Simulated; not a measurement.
**C5H14FGeNO: single points with varied inputs**

Aim: run C5H14FGeNO under a spread of inputs, and see what each costs and gives.

Computed with an electronic-structure code, Gaussian basis. Level: the settings change from run to run.

### Step 1. The geometry

The structure was relaxed beforehand with PBE0-D4 in a triple-zeta def2 set.

SMILES `CC[N](C)[Ge]([CH3])([F])[O]C`, 23 atoms, charge 0, spin multiplicity 1.

Atoms are counted from 1 here; the program's logs count them from 0.

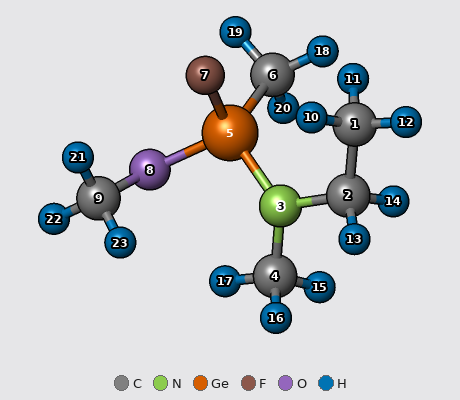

The geometry (carbon grey, nitrogen green, germanium orange, fluorine brown, oxygen purple, hydrogen blue); atoms are numbered from 1 in the order of the file.

### Step 2. r2SCAN/def2-mTZVP

Options: a grid of angular degree 11.

File in.yaml:

```yaml
crystal:
  periodic: [false, false, false]
  atoms:
    - {symbol: C, position_ang: [-0.057258, -0.732630, -2.512447]}
    - {symbol: C, position_ang: [-0.851951, -1.232147, -1.324949]}
    - {symbol: N, position_ang: [-0.371907, -0.757170, -0.043700]}
    - {symbol: C, position_ang: [-1.110302, -1.322254, 1.063728]}
    - {symbol: Ge, position_ang: [0.377146, 0.885774, 0.187656]}
    - {symbol: C, position_ang: [-0.613646, 2.482199, -0.245924]}
    - {symbol: F, position_ang: [1.840940, 0.908741, -0.761916]}
    - {symbol: O, position_ang: [0.879405, 0.999965, 1.873961]}
    - {symbol: C, position_ang: [1.904764, 0.158195, 2.359012]}
    - {symbol: H, position_ang: [0.998168, -0.990962, -2.419948]}
    - {symbol: H, position_ang: [-0.123196, 0.353249, -2.625922]}
    - {symbol: H, position_ang: [-0.448493, -1.176872, -3.429778]}
    - {symbol: H, position_ang: [-0.811538, -2.330479, -1.307853]}
    - {symbol: H, position_ang: [-1.916814, -0.974767, -1.461680]}
    - {symbol: H, position_ang: [-2.194137, -1.144519, 0.982327]}
    - {symbol: H, position_ang: [-0.960627, -2.408588, 1.104516]}
    - {symbol: H, position_ang: [-0.772848, -0.900056, 2.011084]}
    - {symbol: H, position_ang: [-0.950842, 2.448615, -1.281963]}
    - {symbol: H, position_ang: [0.025373, 3.353395, -0.103409]}
    - {symbol: H, position_ang: [-1.481791, 2.562634, 0.409067]}
    - {symbol: H, position_ang: [2.851077, 0.335124, 1.838028]}
    - {symbol: H, position_ang: [2.043089, 0.379086, 3.419606]}
    - {symbol: H, position_ang: [1.650087, -0.903430, 2.256106]}
basis:
  gaussian: {orbitals: def2-mTZVP, final_grid: {core_spheres: 5, valence_spheres: 4, degree: 11}}
hamiltonian: {xc: {name: r2SCAN}}
output: {forces: true}
```

Run with:

```console
> dft run in.yaml --threads 5 --pin off --events-out ev --progress --plain --max-ram 66560MiB --backend cpu
```

The program printed (excerpt; [...] marks lines left out):

```text
Functional definition: r2SCAN
  name "r2SCAN"
  cite "Furness, Kaplan, Ning, Perdew & Sun, J. Phys. Chem. Lett. 11, 8208 (2020) doi:10.1021/acs.jpclett.0c02405"
  cite "Furness, Kaplan, Ning, Perdew & Sun, J. Phys. Chem. Lett. 11, 9248 (2020) doi:10.1021/acs.jpclett.0c03077"
  parent r2scan
[...]
2312 factors; their error is unknown
[...]
mean field -68184.69250888 eV, -2505.7412324567 hartree, gradient 4.8e-5 eV, S^2 0.000000; 0 other end points of the search recorded, 0 dependent functions left out
[...]
reference -68184.69251479 eV, -2505.7412326739 hartree; 50, 50 occupied and 185, 185 virtual orbitals, 2312 factors
Total energy: -68184.69251479 eV, -2505.7412326739 hartree
Atom 0 at    -0.057258    -0.732630    -2.512447 Å, force    -0.152072     0.142580     0.013528 eV/Å
Atom 1 at    -0.851951    -1.232147    -1.324949 Å, force     0.135628    -0.172977    -0.031149 eV/Å
Atom 2 at    -0.371907    -0.757170    -0.043700 Å, force     0.052321    -0.123943    -0.005294 eV/Å
Atom 3 at    -1.110302    -1.322254     1.063728 Å, force     0.134523    -0.058810     0.235726 eV/Å
Atom 4 at     0.377146     0.885774     0.187656 Å, force     0.046845    -0.058070     0.176644 eV/Å
Atom 5 at    -0.613646     2.482199    -0.245924 Å, force    -0.062469     0.321047    -0.078658 eV/Å
Atom 6 at     1.840940     0.908741    -0.761916 Å, force     0.269647     0.176845    -0.351590 eV/Å
Atom 7 at     0.879405     0.999965     1.873961 Å, force    -0.381847     0.321918     0.118535 eV/Å
Atom 8 at     1.904764     0.158195     2.359012 Å, force     0.226904    -0.319431    -0.056324 eV/Å
Atom 9 at     0.998168    -0.990962    -2.419948 Å, force     0.103899    -0.057046    -0.036005 eV/Å
Atom 10 at    -0.123196     0.353249    -2.625922 Å, force     0.053288    -0.019349    -0.022856 eV/Å
Atom 11 at    -0.448493    -1.176872    -3.429778 Å, force    -0.001862    -0.028540    -0.081852 eV/Å
Atom 12 at    -0.811538    -2.330479    -1.307853 Å, force    -0.046019    -0.028880    -0.027522 eV/Å
Atom 13 at    -1.916814    -0.974767    -1.461680 Å, force    -0.176730     0.000153    -0.024119 eV/Å
Atom 14 at    -2.194137    -1.144519     0.982327 Å, force    -0.149081    -0.029118     0.029331 eV/Å
Atom 15 at    -0.960627    -2.408588     1.104516 Å, force    -0.018938    -0.028132    -0.029213 eV/Å
Atom 16 at    -0.772848    -0.900056     2.011084 Å, force    -0.057278     0.064027    -0.020698 eV/Å
Atom 17 at    -0.950842     2.448615    -1.281963 Å, force     0.057852    -0.032402     0.026608 eV/Å
Atom 18 at     0.025373     3.353395    -0.103409 Å, force    -0.021594    -0.074032     0.024180 eV/Å
Atom 19 at    -1.481791     2.562634     0.409067 Å, force    -0.035513     0.005258    -0.007290 eV/Å
Atom 20 at     2.851077     0.335124     1.838028 Å, force     0.076023    -0.012315     0.038976 eV/Å
Atom 21 at     2.043089     0.379086     3.419606 Å, force     0.023700     0.002340     0.084072 eV/Å
Atom 22 at     1.650087    -0.903430     2.256106 Å, force    -0.077228     0.008877     0.024969 eV/Å
Dipole moment:    -0.419547    -0.105947    -0.004598 e Å
```

It took 9.6 s on 5 threads of AMD EPYC 7R13, shared host.

Largest force 0.513 eV/Å, dipole 2.08 D.

### Step 3. PBEsol/cc-pVDZ

Set apart from the defaults: charge +1, multiplicity 2, high accuracy.

in.yaml, as its differences from that of step 2:

```diff
@@ -27,4 +27,7 @@
 basis:
-  gaussian: {orbitals: def2-mTZVP, final_grid: {core_spheres: 5, valence_spheres: 4, degree: 11}}
-hamiltonian: {xc: {name: r2SCAN}}
+  gaussian: {orbitals: cc-pVDZ}
+total_charge: 1
+magnetization: {spin_polarized: true, initial_magnetization: 1}
+hamiltonian: {xc: {name: PBEsol}}
+accuracy: high
 output: {forces: true}
```

Launched as before.

The program printed (excerpt; [...] marks lines left out):

```text
Functional definition: PBEsol
  name "PBEsol"
  cite "Perdew et al., Phys. Rev. Lett. 100, 136406 (2008) doi:10.1103/PhysRevLett.100.136406"
  cite "Perdew, Burke & Ernzerhof, Phys. Rev. Lett. 77, 3865 (1996) doi:10.1103/PhysRevLett.77.3865"
  parent pbesol
[...]
5200 factors; integrals over basis functions are off by at most 1.0e-7 eV
[...]
mean field -68071.19852733 eV, -2501.5704055637 hartree, gradient 2.7e-8 eV, S^2 0.752499; 3 other end points of the search recorded, 0 dependent functions left out
[...]
reference -68071.19853192 eV, -2501.5704057324 hartree; 50, 49 occupied and 159, 160 virtual orbitals, 5200 factors
Total energy: -68071.19853192 eV, -2501.5704057324 hartree
Atom 0 at    -0.057258    -0.732630    -2.512447 Å, force    -0.212895    -0.047581     0.427435 eV/Å
Atom 1 at    -0.851951    -1.232147    -1.324949 Å, force     1.239476     0.547296    -0.620400 eV/Å
[...]
Atom 13 at    -1.916814    -0.974767    -1.461680 Å, force    -0.609125     0.091130     0.228442 eV/Å
Atom 14 at    -2.194137    -1.144519     0.982327 Å, force    -0.489515     0.092259    -0.202851 eV/Å
Atom 15 at    -0.960627    -2.408588     1.104516 Å, force     0.011904    -0.599238    -0.145648 eV/Å
Atom 16 at    -0.772848    -0.900056     2.011084 Å, force     0.209767     0.330987     0.528099 eV/Å
Atom 17 at    -0.950842     2.448615    -1.281963 Å, force    -0.162739    -0.069067    -0.628144 eV/Å
Atom 18 at     0.025373     3.353395    -0.103409 Å, force     0.609847     0.352022     0.162721 eV/Å
Atom 19 at    -1.481791     2.562634     0.409067 Å, force    -0.513981     0.029468     0.422949 eV/Å
Atom 20 at     2.851077     0.335124     1.838028 Å, force     0.571337     0.088836    -0.376771 eV/Å
Atom 21 at     2.043089     0.379086     3.419606 Å, force     0.062724     0.172113     0.552653 eV/Å
Atom 22 at     1.650087    -0.903430     2.256106 Å, force    -0.137342    -0.703700    -0.172827 eV/Å
Dipole moment:    -0.859050    -0.676814    -0.001022 e Å
```

It took 49 s on 5 threads of AMD EPYC 7R13, shared host; peak memory 1.7 GiB.

Largest force 2.844 eV/Å, ⟨S²⟩ 0.752.

### Step 4. CAM-B3LYP/cc-pVTZ-DK

This run has charge -1, multiplicity 2, atoms shaken by 0.03 Å, D3(BJ) with three-body dispersion.

File in.yaml:

```yaml
crystal:
  periodic: [false, false, false]
  atoms:
    - {symbol: C, position_ang: [-0.017987, -0.714098, -2.505155]}
    - {symbol: C, position_ang: [-0.880385, -1.216792, -1.359559]}
    - {symbol: N, position_ang: [-0.414966, -0.750274, -0.099464]}
    - {symbol: C, position_ang: [-1.109220, -1.298075, 1.076876]}
    - {symbol: Ge, position_ang: [0.388834, 0.931880, 0.179695]}
    - {symbol: C, position_ang: [-0.575075, 2.495332, -0.242892]}
    - {symbol: F, position_ang: [1.845391, 0.853497, -0.761677]}
    - {symbol: O, position_ang: [0.844382, 0.987247, 1.873316]}
    - {symbol: C, position_ang: [1.918671, 0.179234, 2.370107]}
    - {symbol: H, position_ang: [1.079591, -0.970684, -2.411652]}
    - {symbol: H, position_ang: [-0.099663, 0.342852, -2.663384]}
    - {symbol: H, position_ang: [-0.409250, -1.186033, -3.447541]}
    - {symbol: H, position_ang: [-0.822559, -2.361274, -1.327573]}
    - {symbol: H, position_ang: [-1.873802, -1.000499, -1.448286]}
    - {symbol: H, position_ang: [-2.180799, -1.131154, 0.959461]}
    - {symbol: H, position_ang: [-0.938121, -2.461335, 1.119327]}
    - {symbol: H, position_ang: [-0.798510, -0.875943, 2.030486]}
    - {symbol: H, position_ang: [-0.914427, 2.404447, -1.302789]}
    - {symbol: H, position_ang: [0.072604, 3.398393, -0.099818]}
    - {symbol: H, position_ang: [-1.480767, 2.604292, 0.422076]}
    - {symbol: H, position_ang: [2.856832, 0.337480, 1.868980]}
    - {symbol: H, position_ang: [2.085521, 0.387922, 3.432534]}
    - {symbol: H, position_ang: [1.631230, -0.908979, 2.251291]}
basis:
  gaussian: {orbitals: cc-pVTZ-DK}
total_charge: -1
magnetization: {spin_polarized: true, initial_magnetization: 1}
hamiltonian: {xc: {name: CAM-B3LYP}, dispersion: d3bjatm}
output: {forces: true}
```

Run with:

```console
> dft run in.yaml --threads 5 --pin off --events-out ev --progress --plain --max-ram 66560MiB --backend cuda --devices 0, --max-vram 37GiB
```

The program printed (excerpt; [...] marks lines left out):

```text
Functional definition: CAM-B3LYP
  name "CAM-B3LYP"
  cite "Yanai, Tew & Handy, Chem. Phys. Lett. 393, 51 (2004) doi:10.1016/j.cplett.2004.06.011"
  cite "Iikura, Tsuneda, Yanai & Hirao, J. Chem. Phys. 115, 3540 (2001) doi:10.1063/1.1383587"
  cite "Becke, Phys. Rev. A 38, 3098 (1988) doi:10.1103/PhysRevA.38.3098"
  cite "Lee, Yang & Parr, Phys. Rev. B 37, 785 (1988) doi:10.1103/PhysRevB.37.785"
  cite "Vosko, Wilk & Nusair, Can. J. Phys. 58, 1200 (1980) doi:10.1139/p80-159"
[...]
  # Exact exchange under (alpha + beta erf(omega r))/r, Becke's under what is left of 1/r.
[...]
2567 factors; their error is unknown
660 factors; integrals over basis functions are off by at most 7.9e-6 eV
[...]
mean field -68788.24969303 eV, -2527.9215498686 hartree, gradient 2.2e-5 eV, S^2 0.750766; 6 other end points of the search recorded, 0 dependent functions left out
[...]
Atom 13 at    -1.873802    -1.000499    -1.448286 Å, force    -2.942262     0.822885    -0.872854 eV/Å
Atom 14 at    -2.180799    -1.131154     0.959461 Å, force    -0.354055    -0.069402     0.255356 eV/Å
Atom 15 at    -0.938121    -2.461335     1.119327 Å, force    -0.293887     1.844465    -0.008534 eV/Å
Atom 16 at    -0.798510    -0.875943     2.030486 Å, force     0.195631     0.189322    -0.232748 eV/Å
Atom 17 at    -0.914427     2.404447    -1.302789 Å, force     0.067749     0.208211     0.409047 eV/Å
Atom 18 at     0.072604     3.398393    -0.099818 Å, force    -0.305668    -0.383110    -0.210946 eV/Å
Atom 19 at    -1.480767     2.604292     0.422076 Å, force     0.516185    -0.249223    -0.434456 eV/Å
Atom 20 at     2.856832     0.337480     1.868980 Å, force     0.341259     0.208704    -0.530368 eV/Å
Atom 21 at     2.085521     0.387922     3.432534 Å, force    -0.292020     0.046253    -0.131759 eV/Å
Atom 22 at     1.631230    -0.908979     2.251291 Å, force     0.492420     0.931941     0.229267 eV/Å
Dipole moment:     0.384421    -0.713695     0.325499 e Å
```

It took 20 s on 1 × H100 (card shared with other runs) with 5 threads of AMD EPYC 7R13, shared host; peak host memory 1.4 GiB.

Largest force 3.811 eV/Å, ⟨S²⟩ 0.751.

### Step 5. MP2/aug-cc-pVTZ

This run has multiplicity 3, density fitting with cc-pVTZ-jkfit, correlated electrons set to all.

File in.yaml:

```yaml
crystal:
  periodic: [false, false, false]
  atoms:
    - {symbol: C, position_ang: [-0.057258, -0.732630, -2.512447]}
    - {symbol: C, position_ang: [-0.851951, -1.232147, -1.324949]}
    - {symbol: N, position_ang: [-0.371907, -0.757170, -0.043700]}
    - {symbol: C, position_ang: [-1.110302, -1.322254, 1.063728]}
    - {symbol: Ge, position_ang: [0.377146, 0.885774, 0.187656]}
    - {symbol: C, position_ang: [-0.613646, 2.482199, -0.245924]}
    - {symbol: F, position_ang: [1.840940, 0.908741, -0.761916]}
    - {symbol: O, position_ang: [0.879405, 0.999965, 1.873961]}
    - {symbol: C, position_ang: [1.904764, 0.158195, 2.359012]}
    - {symbol: H, position_ang: [0.998168, -0.990962, -2.419948]}
    - {symbol: H, position_ang: [-0.123196, 0.353249, -2.625922]}
    - {symbol: H, position_ang: [-0.448493, -1.176872, -3.429778]}
    - {symbol: H, position_ang: [-0.811538, -2.330479, -1.307853]}
    - {symbol: H, position_ang: [-1.916814, -0.974767, -1.461680]}
    - {symbol: H, position_ang: [-2.194137, -1.144519, 0.982327]}
    - {symbol: H, position_ang: [-0.960627, -2.408588, 1.104516]}
    - {symbol: H, position_ang: [-0.772848, -0.900056, 2.011084]}
    - {symbol: H, position_ang: [-0.950842, 2.448615, -1.281963]}
    - {symbol: H, position_ang: [0.025373, 3.353395, -0.103409]}
    - {symbol: H, position_ang: [-1.481791, 2.562634, 0.409067]}
    - {symbol: H, position_ang: [2.851077, 0.335124, 1.838028]}
    - {symbol: H, position_ang: [2.043089, 0.379086, 3.419606]}
    - {symbol: H, position_ang: [1.650087, -0.903430, 2.256106]}
basis:
  gaussian: {orbitals: aug-cc-pVTZ, fitting: {mean_field: cc-pVTZ-jkfit}}
magnetization: {spin_polarized: true, initial_magnetization: 2}
hamiltonian: {xc: {name: HF}}
correlation: {method: mp2, electrons: all}
output: {forces: true}
```

Launched as before.

The program printed:

```text
Functional definition: HF
  name "HF"
  cite "Fock, Z. Phys. 61, 126 (1930) doi:10.1007/BF01340294"
  parent pbe
  exchange = exact_x
  correlation = 0
1259 factors; integrals over basis functions are off by at most 8.4e-1 eV
mean field evaluation 1: about -68064.0714 eV, gradient 4.3e1 eV
mean field evaluation 2: about -68071.4357 eV, gradient 2.6e1 eV
mean field evaluation 4: about -68074.4926 eV, gradient 2.9e0 eV
mean field evaluation 8: about -68074.9619 eV, gradient 3.4e-1 eV
mean field evaluation 16: about -68074.9838 eV, gradient 8.9e-2 eV
mean field evaluation 32: about -68074.9029 eV, gradient 1.2e0 eV
mean field evaluation 64: about -68074.9806 eV, gradient 2.1e-1 eV
mean field -68074.98403881 eV, -2501.7095205448 hartree, gradient 2.2e-6 eV, S^2 2.015333; 12 other end points of the search recorded, 0 dependent functions left out
reference -68074.98403881 eV, -2501.7095205448 hartree; 51, 49 occupied and 698, 700 virtual orbitals, 1259 factors
second order -55.20423036 eV of doubles, -0.00000000 eV of singles
the calculation of the forces begins
Total energy: -68130.18826917 eV, -2503.7382385917 hartree
Atom 0 at    -0.057258    -0.732630    -2.512447 Å, force     0.375534     0.356337     0.009543 eV/Å
Atom 1 at    -0.851951    -1.232147    -1.324949 Å, force     0.853327    -0.481126    -0.767569 eV/Å
Atom 2 at    -0.371907    -0.757170    -0.043700 Å, force    -2.458980    -1.562463    -0.423997 eV/Å
Atom 3 at    -1.110302    -1.322254     1.063728 Å, force     0.602057    -0.173504     0.902546 eV/Å
Atom 4 at     0.377146     0.885774     0.187656 Å, force     1.296440     3.077425     0.626530 eV/Å
Atom 5 at    -0.613646     2.482199    -0.245924 Å, force    -0.207407    -0.389726    -0.048799 eV/Å
Atom 6 at     1.840940     0.908741    -0.761916 Å, force    -0.608704    -0.425619     0.353156 eV/Å
Atom 7 at     0.879405     0.999965     1.873961 Å, force    -0.502978    -0.110371    -0.941793 eV/Å
Atom 8 at     1.904764     0.158195     2.359012 Å, force     0.552332    -0.359479     0.263441 eV/Å
Atom 9 at     0.998168    -0.990962    -2.419948 Å, force    -0.184014    -0.018475    -0.035585 eV/Å
Atom 10 at    -0.123196     0.353249    -2.625922 Å, force    -0.059612    -0.182226     0.044043 eV/Å
Atom 11 at    -0.448493    -1.176872    -3.429778 Å, force    -0.025691     0.013072     0.227508 eV/Å
Atom 12 at    -0.811538    -2.330479    -1.307853 Å, force    -0.088235     0.152629     0.300144 eV/Å
Atom 13 at    -1.916814    -0.974767    -1.461680 Å, force     0.068518     0.209323     0.580060 eV/Å
Atom 14 at    -2.194137    -1.144519     0.982327 Å, force     0.198961     0.191229    -0.444381 eV/Å
Atom 15 at    -0.960627    -2.408588     1.104516 Å, force     0.069945     0.040980    -0.345798 eV/Å
Atom 16 at    -0.772848    -0.900056     2.011084 Å, force    -0.015090     0.062810    -0.240576 eV/Å
Atom 17 at    -0.950842     2.448615    -1.281963 Å, force     0.016890    -0.104687     0.208466 eV/Å
Atom 18 at     0.025373     3.353395    -0.103409 Å, force     0.232464    -0.257779     0.067376 eV/Å
Atom 19 at    -1.481791     2.562634     0.409067 Å, force     0.174089    -0.172780    -0.158236 eV/Å
Atom 20 at     2.851077     0.335124     1.838028 Å, force    -0.229684    -0.012236     0.065979 eV/Å
Atom 21 at     2.043089     0.379086     3.419606 Å, force    -0.072121    -0.039929    -0.246325 eV/Å
Atom 22 at     1.650087    -0.903430     2.256106 Å, force     0.011956     0.186595     0.004268 eV/Å
Dipole moment:     0.701168     0.048078     0.129083 e Å
```

Wall time 42 s (1 × H100 (card shared with other runs) with 5 threads of AMD EPYC 7R13, shared host); peak host memory 2.8 GiB.

Largest force 3.398 eV/Å, dipole 3.43 D, ⟨S²⟩ 2.015.

### Step 6. revPBE/def2-SVP

Options: the search for lower states set to full.

in.yaml, as its differences from that of step 5:

```diff
@@ -27,6 +27,5 @@
 basis:
-  gaussian: {orbitals: aug-cc-pVTZ, fitting: {mean_field: cc-pVTZ-jkfit}}
-magnetization: {spin_polarized: true, initial_magnetization: 2}
-hamiltonian: {xc: {name: HF}}
-correlation: {method: mp2, electrons: all}
+  gaussian: {orbitals: def2-SVP}
+hamiltonian: {xc: {name: revPBE}}
+scf: {lower_state_search: full}
 output: {forces: true}
```

Run with:

```console
> dft run in.yaml --threads 5 --pin off --events-out ev --progress --plain --max-ram 66560MiB --backend cpu
```

The program printed (excerpt; [...] marks lines left out):

```text
Functional definition: revPBE
  name "revPBE"
  cite "Zhang & Yang, Phys. Rev. Lett. 80, 890 (1998) doi:10.1103/PhysRevLett.80.890"
  cite "Perdew, Burke & Ernzerhof, Phys. Rev. Lett. 77, 3865 (1996) doi:10.1103/PhysRevLett.77.3865"
[...]
2416 factors; their error is unknown
[...]
mean field -68163.23906831 eV, -2504.9528330577 hartree, gradient 4.3e-5 eV, S^2 0.000000; 0 other end points of the search recorded, 0 dependent functions left out
[...]
reference -68163.23912547 eV, -2504.9528351580 hartree; 50, 50 occupied and 164, 164 virtual orbitals, 2416 factors
Total energy: -68163.23912547 eV, -2504.9528351580 hartree
Atom 0 at    -0.057258    -0.732630    -2.512447 Å, force    -0.079503    -0.084167    -0.025447 eV/Å
Atom 1 at    -0.851951    -1.232147    -1.324949 Å, force     0.201061     0.145998    -0.059768 eV/Å
[...]
Atom 13 at    -1.916814    -0.974767    -1.461680 Å, force    -0.584066     0.081962    -0.107634 eV/Å
Atom 14 at    -2.194137    -1.144519     0.982327 Å, force    -0.601461     0.053196     0.014371 eV/Å
Atom 15 at    -0.960627    -2.408588     1.104516 Å, force     0.034986    -0.596164     0.074305 eV/Å
Atom 16 at    -0.772848    -0.900056     2.011084 Å, force     0.133759     0.198148     0.489110 eV/Å
Atom 17 at    -0.950842     2.448615    -1.281963 Å, force    -0.182316     0.002111    -0.535334 eV/Å
Atom 18 at     0.025373     3.353395    -0.103409 Å, force     0.329339     0.483321     0.073667 eV/Å
Atom 19 at    -1.481791     2.562634     0.409067 Å, force    -0.465285     0.068287     0.340583 eV/Å
Atom 20 at     2.851077     0.335124     1.838028 Å, force     0.566338     0.047453    -0.249007 eV/Å
Atom 21 at     2.043089     0.379086     3.419606 Å, force     0.127855     0.083220     0.611889 eV/Å
Atom 22 at     1.650087    -0.903430     2.256106 Å, force    -0.050253    -0.595462    -0.008280 eV/Å
Dipole moment:    -0.379420    -0.095483    -0.019774 e Å
```

It took 6.5 s on 5 threads of AMD EPYC 7R13, shared host.

Largest force 0.952 eV/Å, dipole 1.88 D.

(Continued in part 2 of 2.)
